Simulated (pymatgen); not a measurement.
# X-ray and neutron powder patterns of CaHClO

CaHClO (space group P6₃mc, No. 186), a = 3.870 Å and c = 9.810 Å (computed by DFT). The two patterns below are simulations from the same structure, for Fe Kα radiation (1.9373 Å) and neutrons of 1.5402 Å (without magnetic scattering). The axis d doesn’t depend on the wavelength, so lines of the same planes stand at the same place.

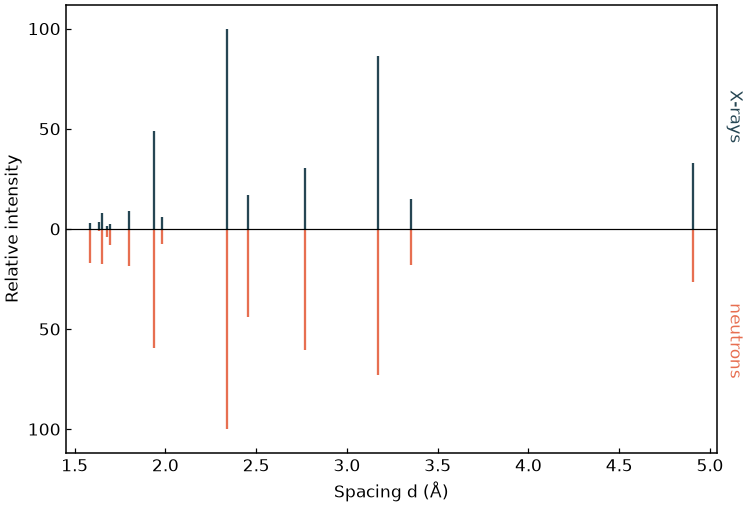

(103), at d = 2.341 Å, is the strongest line with both in the range shown. (102) goes from 30 % with X-rays to 60 % with neutrons. X-rays scatter from electrons, so Ca with 20 of them outweighs H with 1, and the atoms' scattering falls off towards small d. Neutrons scatter from nuclei, without such a fall-off, and with scattering lengths that have nothing to do with the number of electrons: 4.7 fm for Ca, 9.6 fm for Cl, 5.8 fm for O and −3.7 fm for H. The negative sign of H means a phase opposite to that of the other nuclei. The X-ray pattern was computed with B factors of 1.4 to 2.2 Å², the neutron pattern with B factors of 1.2 to 2.3 Å². Both patterns are scaled to their strongest line in the range shown; lines under about 1 % are missing. Whether CaHClO takes this structure at room conditions isn't tested here.

What the underlying runs cost (pymatgen, CaHClO), all on 1 thread of Arm Neoverse V2, shared host:

| run | wall time |
| --- | --- |
| X-ray powder pattern | 1.2 s |
| neutron powder pattern | 1.2 s |
